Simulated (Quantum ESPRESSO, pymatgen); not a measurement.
# Ba2MnMoO6: relaxed cells against the measured structure, part 2 of 2

A determination of Ba2MnMoO6 (Zeitschrift fuer Naturforschung, Teil B. Anorganische Chemie, Organische Chemie 58 571 2003; from the Crystallography Open Database) has the symmetry Fm-3m by its coordinates and, in the standard setting, a = 8.1817 Å; the temperature isn't stated. Of 1 other database entry left by a screen for date, conditions and known doubts (one for each paper, copies merged, outliers from papers on other subjects dropped), 1 agrees within 0.3 % on the edges; its volume differs by -0.5 %. The runs start from another database entry of the same phase, one of these (a = 8.1680 Å). The calculations give a static lattice, without the thermal and zero-point expansion that the measured cell holds, so a cell somewhat smaller than measured can be the better one. The base settings aren't converged: a denser mesh moves the PBEsol volume by +0.3 %. How near does each level of theory come, and at what cost?

Plane-wave DFT relaxations.

So far, conv a (Å): step 2 (PBEsol, the base run (Quantum ESPRESSO, GBRV 1.5 ultrasoft)) 8.01; step 3 (LDA) 7.82; step 4 (vdW-DF-cx) 8.04.

### Step 5. PBEsol+U (Mn 3.9 eV)

Level of this step: DFT, PBEsol+U, plane waves, GBRV 1.5 ultrasoft potentials, scalar-relativistic, ferromagnetic start, cell and ions relaxed at zero pressure, no thermal or zero-point expansion (Quantum ESPRESSO).

A Hubbard U localises the open shell, which usually raises moments and volume.

pw.in

```
&control
  calculation = 'vc-relax'
  pseudo_dir = './'
  outdir = './tmp'
  disk_io = 'none'
  tstress = .true.
  tprnfor = .true.
  forc_conv_thr = 3.89e-04
  etot_conv_thr = 1.0e-4
  nstep = 60
/
&system
  ibrav = 0
  nat = 10
  ntyp = 4
  ecutwfc = 40
  ecutrho = 240
  occupations = 'smearing'
  smearing = 'fd'
  degauss = 0.00367
  nspin = 2
  starting_magnetization(2) = 0.60
  starting_magnetization(3) = 0.40
/
&electrons
  conv_thr = 5.0e-08
  mixing_beta = 0.4
  electron_maxstep = 120
/
&ions
/
&cell
  press_conv_thr = 0.15
/
ATOMIC_SPECIES
  Ba 137.327 ba_pbesol_v1.uspp.F.UPF
  Mn 54.938 mn_pbesol_v1.5.uspp.F.UPF
  Mo 95.950 mo_pbesol_v1.uspp.F.UPF
  O 15.999 o_pbesol_v1.2.uspp.F.UPF
CELL_PARAMETERS angstrom
  0.00000000 4.08400000 4.08400000
  4.08400000 0.00000000 4.08400000
  4.08400000 4.08400000 0.00000000
ATOMIC_POSITIONS crystal
  Ba 0.25000000 0.25000000 0.25000000
  Ba 0.75000000 0.75000000 0.75000000
  Mn 0.00000000 0.00000000 0.00000000
  Mo 0.50000000 0.50000000 0.50000000
  O 0.73570000 0.26430000 0.26430000
  O 0.26430000 0.73570000 0.26430000
  O 0.26430000 0.73570000 0.73570000
  O 0.73570000 0.26430000 0.73570000
  O 0.26430000 0.26430000 0.73570000
  O 0.73570000 0.73570000 0.26430000
K_POINTS automatic
  6 6 6 0 0 0
HUBBARD ortho-atomic
  U Mn-3d 3.9
```

Command:

```console
$ OMP_NUM_THREADS=1 mpirun -n 4 pw.x -nk 4 -in pw.in > pw.x.log
```

The log of the run:

```text
[banner, memory and clock lines left out]
Program PWSCF v.7.5 starts

          URL

     Message from routine setup:
     using ibrav=0 with symmetry is DISCOURAGED, use correct ibrav instead

     G-vector sticks info

     bravais-lattice index     =            0
     lattice parameter (alat)  =      10.9144  a.u.
     unit-cell volume          =     919.3562 (a.u.)^3
     number of atoms/cell      =           10
[...]
Computing stress (Cartesian axis) and pressure

     negative rho (up, down):  8.769E-02 8.849E-02
          total   stress  (Ry/bohr**3)                   (kbar)     P=        0.03
[...]
-0.00000000   0.00000023  -0.00000000           -0.00        0.03       -0.00
   0.00000000   0.00000000   0.00000023            0.00        0.00        0.03

     Message from routine punch:
     Nothing written, as per user request (disk_io='none')

     [... timings left out ...]
[key lines of the parts left out:]
!    total energy              =    -684.97153940 Ry
total magnetization       =     5.00 Bohr mag/cell
the Fermi energy is    11.7402 ev
convergence has been achieved in  14 iterations
```

Wall time 5.3 min (4 MPI ranks of Arm Neoverse V2, shared host); peak memory 0.98 GiB; 21 min of CPU time.

Conventional cell: a = 8.1742 Å (-0.09 %); volume 13.655 Å³ an atom; total moment 5.00 μB a primitive cell.

PBEsol+U (Mn 3.9 eV): volume error -0.3 %, against -6.1 % for PBEsol; the edges move by 2.04 % at most. The moment changes too, from 3.51 to 5.00 μB, and moment and volume are coupled.

### Step 6. rev-vdW-DF2

rev-vdW-DF2 pairs the second vdW-DF kernel with a softer exchange; it runs on the PBE potentials.

pw.in: that of step 5 with these lines changed.

```diff
@@ -20,2 +20,3 @@
   degauss = 0.00367
+  input_dft = 'vdw-df2-b86r'
   nspin = 2
@@ -35,6 +36,6 @@
 ATOMIC_SPECIES
-  Ba 137.327 ba_pbesol_v1.uspp.F.UPF
-  Mn 54.938 mn_pbesol_v1.5.uspp.F.UPF
-  Mo 95.950 mo_pbesol_v1.uspp.F.UPF
-  O 15.999 o_pbesol_v1.2.uspp.F.UPF
+  Ba 137.327 ba_pbe_v1.uspp.F.UPF
+  Mn 54.938 mn_pbe_v1.5.uspp.F.UPF
+  Mo 95.950 mo_pbe_v1.uspp.F.UPF
+  O 15.999 o_pbe_v1.2.uspp.F.UPF
 CELL_PARAMETERS angstrom
@@ -56,3 +57 @@
   6 6 6 0 0 0
-HUBBARD ortho-atomic
-  U Mn-3d 3.9
```

The log of the run:

```text
[banner, memory and clock lines left out]
Program PWSCF v.7.5 starts

          URL

     IMPORTANT: XC functional enforced from input :
     Exchange-correlation= VDW-DF2-B86R
                           (   1   4  26   0   2   0   0)
     Any further DFT definition will be discarded
     Please, verify this is what you really want

     Message from routine setup:
[...]
Message from routine punch:
     Nothing written, as per user request (disk_io='none')

     [... timings left out ...]
Note: The following floating-point exceptions are signalling: IEEE_UNDERFLOW_FLAG
Note: The following floating-point exceptions are signalling: IEEE_UNDERFLOW_FLAG
Note: The following floating-point exceptions are signalling: IEEE_UNDERFLOW_FLAG
Note: The following floating-point exceptions are signalling: IEEE_UNDERFLOW_FLAG
[key lines of the parts left out:]
!    total energy              =    -686.18701240 Ry
total magnetization       =     4.03 Bohr mag/cell
the Fermi energy is    12.4443 ev
convergence has been achieved in  15 iterations
```

It took 7.2 min on 4 MPI ranks; peak memory 1.1 GiB; 29 min of CPU time.

Conventional cell: a = 8.1106 Å (-0.87 %); volume 13.338 Å³ an atom; total moment 4.03 μB a primitive cell.

rev-vdW-DF2: volume error -2.6 %, against -6.1 % for PBEsol; the edges move by 1.25 % at most.

### Step 7. PBEsol (QE, PseudoDojo)

Quantum ESPRESSO runs PBEsol again with another set of potentials, PseudoDojo 0.4.1 norm-conserving, and a cutoff of 1143 eV that wasn't tested.

pw.in: that of step 6 with these lines changed.

```diff
@@ -15,4 +15,4 @@
   ntyp = 4
-  ecutwfc = 40
-  ecutrho = 240
+  ecutwfc = 84
+  ecutrho = 336
   occupations = 'smearing'
@@ -20,3 +20,2 @@
   degauss = 0.00367
-  input_dft = 'vdw-df2-b86r'
   nspin = 2
@@ -36,6 +35,6 @@
 ATOMIC_SPECIES
-  Ba 137.327 ba_pbe_v1.uspp.F.UPF
-  Mn 54.938 mn_pbe_v1.5.uspp.F.UPF
-  Mo 95.950 mo_pbe_v1.uspp.F.UPF
-  O 15.999 o_pbe_v1.2.uspp.F.UPF
+  Ba 137.327 Ba.upf
+  Mn 54.938 Mn.upf
+  Mo 95.950 Mo.upf
+  O 15.999 O.upf
 CELL_PARAMETERS angstrom
```

The log of the run:

```text
[banner, memory and clock lines left out]
Program PWSCF v.7.5 starts

          URL

     Message from routine setup:
     using ibrav=0 with symmetry is DISCOURAGED, use correct ibrav instead

     G-vector sticks info

     bravais-lattice index     =            0
     lattice parameter (alat)  =      10.9144  a.u.
     unit-cell volume          =     919.3562 (a.u.)^3
     number of atoms/cell      =           10
[...]
Computing stress (Cartesian axis) and pressure

          total   stress  (Ry/bohr**3)                   (kbar)     P=       -1.95
[...]
0.00000000  -0.00001324   0.00000000            0.00       -1.95        0.00
   0.00000000   0.00000000  -0.00001324            0.00        0.00       -1.95

     Message from routine punch:
     Nothing written, as per user request (disk_io='none')

     [... timings left out ...]
[key lines of the parts left out:]
!    total energy              =    -669.12851150 Ry
total magnetization       =     3.55 Bohr mag/cell
the Fermi energy is    13.1573 ev
convergence has been achieved in  15 iterations
```

Wall time 11 min (4 MPI ranks); peak memory 1.1 GiB; 44 min of CPU time.

Conventional cell: a = 8.0016 Å (-2.20 %); volume 12.808 Å³ an atom; total moment 3.55 μB a primitive cell.

PBEsol (QE, PseudoDojo): volume error -6.5 %, against -6.1 % for PBEsol; the edges move by 0.11 % at most.

### Step 8. PBEsol-D3(BJ)

Semilocal functionals miss long-range dispersion, so an attractive term is added, which should shrink the cell.

pw.in: that of step 7 with these lines changed.

```diff
@@ -15,4 +15,4 @@
   ntyp = 4
-  ecutwfc = 84
-  ecutrho = 336
+  ecutwfc = 40
+  ecutrho = 240
   occupations = 'smearing'
@@ -20,2 +20,5 @@
   degauss = 0.00367
+  vdw_corr = 'dft-d3'
+  dftd3_version = 4
+  dftd3_threebody = .false.
   nspin = 2
@@ -35,6 +38,6 @@
 ATOMIC_SPECIES
-  Ba 137.327 Ba.upf
-  Mn 54.938 Mn.upf
-  Mo 95.950 Mo.upf
-  O 15.999 O.upf
+  Ba 137.327 ba_pbesol_v1.uspp.F.UPF
+  Mn 54.938 mn_pbesol_v1.5.uspp.F.UPF
+  Mo 95.950 mo_pbesol_v1.uspp.F.UPF
+  O 15.999 o_pbesol_v1.2.uspp.F.UPF
 CELL_PARAMETERS angstrom
```

The log of the run:

```text
[banner, memory and clock lines left out]
Program PWSCF v.7.5 starts

          URL

     Message from routine setup:
     using ibrav=0 with symmetry is DISCOURAGED, use correct ibrav instead

     G-vector sticks info

     bravais-lattice index     =            0
     lattice parameter (alat)  =      10.9144  a.u.
     unit-cell volume          =     919.3562 (a.u.)^3
     number of atoms/cell      =           10
[...]
Message from routine punch:
     Nothing written, as per user request (disk_io='none')

     [... timings left out ...]
Note: The following floating-point exceptions are signalling: IEEE_UNDERFLOW_FLAG
Note: The following floating-point exceptions are signalling: IEEE_UNDERFLOW_FLAG
Note: The following floating-point exceptions are signalling: IEEE_UNDERFLOW_FLAG
Note: The following floating-point exceptions are signalling: IEEE_UNDERFLOW_FLAG
[key lines of the parts left out:]
!    total energy              =    -685.21158929 Ry
total magnetization       =     3.13 Bohr mag/cell
the Fermi energy is    13.6270 ev
convergence has been achieved in  16 iterations
```

Wall time 6.4 min (4 MPI ranks); peak memory 0.99 GiB; 26 min of CPU time.

Conventional cell: a = 7.9363 Å (-3.00 %); volume 12.497 Å³ an atom; total moment 3.13 μB a primitive cell.

PBEsol-D3(BJ): volume error -8.7 %, against -6.1 % for PBEsol; the edges move by 0.93 % at most.

### Step 9. Side by side

```tsv
run	Δa (%)	ΔV (%)	largest atom shift from the start (Å)	wall time
PBEsol	-2.09	-6.1	0.066	6.5 min
LDA	-4.40	-12.6	0.121	8.4 min
vdW-DF-cx	-1.70	-5.0	0.063	7.2 min
PBEsol+U (Mn 3.9 eV)	-0.09	-0.3	0.006	5.3 min
rev-vdW-DF2	-0.87	-2.6	0.046	7.2 min
PBEsol (QE, PseudoDojo)	-2.20	-6.5	0.067	11 min
PBEsol-D3(BJ)	-3.00	-8.7	0.083	6.4 min
```

Shifts are changes of fractional coordinates times the final cell. Quantum ESPRESSO times are on 4 MPI ranks of Arm Neoverse V2, shared host.

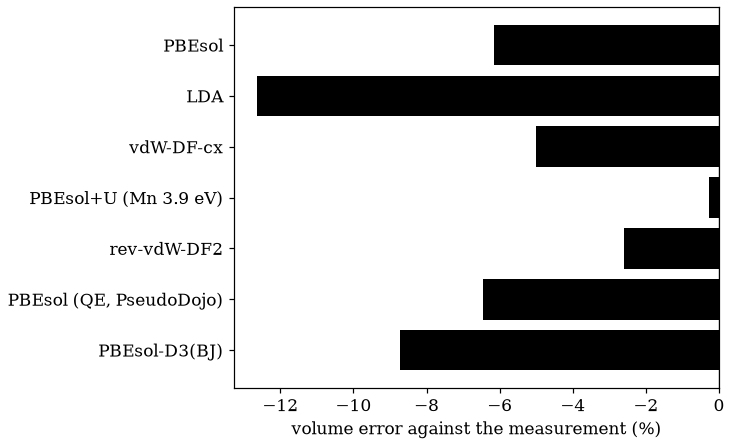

Volume error of each run; bars to the left are cells smaller than measured.

### Step 10. Results

| Item | Value |
| --- | --- |
| measured volume | 13.692 Å³ an atom |
| range over the levels shown, base settings | -12.6 to -0.3 % |
| a, PBEsol+U (Mn 3.9 eV) | 8.1742 Å (measured 8.1817 Å) |

What this shows: Among the levels shown here at base settings, second runs of a level in another program or with other potentials apart, nearest the measured volume is PBEsol+U (Mn 3.9 eV) (-0.3 %) and furthest LDA (-12.6 %). Thermal and zero-point motion add to the measured volume, from a few tenths of a percent in stiff or open networks to a few percent in soft salts, soft metals and crystals of the lightest elements, and a static lattice lacks it, so the fair target lies somewhat below the measured value, by an amount that wasn't calculated. The other entries differ from the reference by up to 0.5 % in volume. The order among levels that lie close together is therefore not settled, and convergence was looked at for the base level at most. PBEsol adds 6.5 points of volume to LDA, and both lie below the measurement. Dispersion changes the volume by -2.6 points in PBEsol-D3(BJ). PBEsol (QE, PseudoDojo) lands -0.3 points from the PBEsol run with GBRV potentials; its own cutoff and mesh weren't tested. The U moves the volume by +5.9 points, the total moment from 3.51 to 5.00 μB and the absolute one from 4.22 to 5.02 μB; what a given U does depends on the projectors. All magnetic runs start ferromagnetic and no other order was tried. Where the real compound is an antiferromagnet or a paramagnet, as most 3d oxides, halides and chalcogenides are, the errors mix the functional with the wrong order and are no fair test of it. A further PBEsol run with a denser mesh moved an edge by 0.11 % and the volume by +0.3 %, so the base settings aren't converged to better than that, and agreement or rank within it isn't safe. Among the Quantum ESPRESSO levels shown, wall times run from 5.3 min (PBEsol+U (Mn 3.9 eV)) to 8.4 min (LDA); they depend on the number of relaxation steps and on a shared host as well as on the functional. The series held 9 more runs that this account leaves out, of which 2 used unsound settings on purpose. A further level at base settings is among them, so «nearest», «furthest» and the ranges hold for the levels shown alone.

[Logs are printed without paths, hosts, clocks, repeated set-up lines and the standing remarks that a program may print on its own settings, such as how far it seeks lower states.]

[Hosts, paths, dates, database ids (printed as entryN), source tags and the programs' standing remarks are cut or masked in the printed files.]

[Quantum ESPRESSO's closing line is left out.]
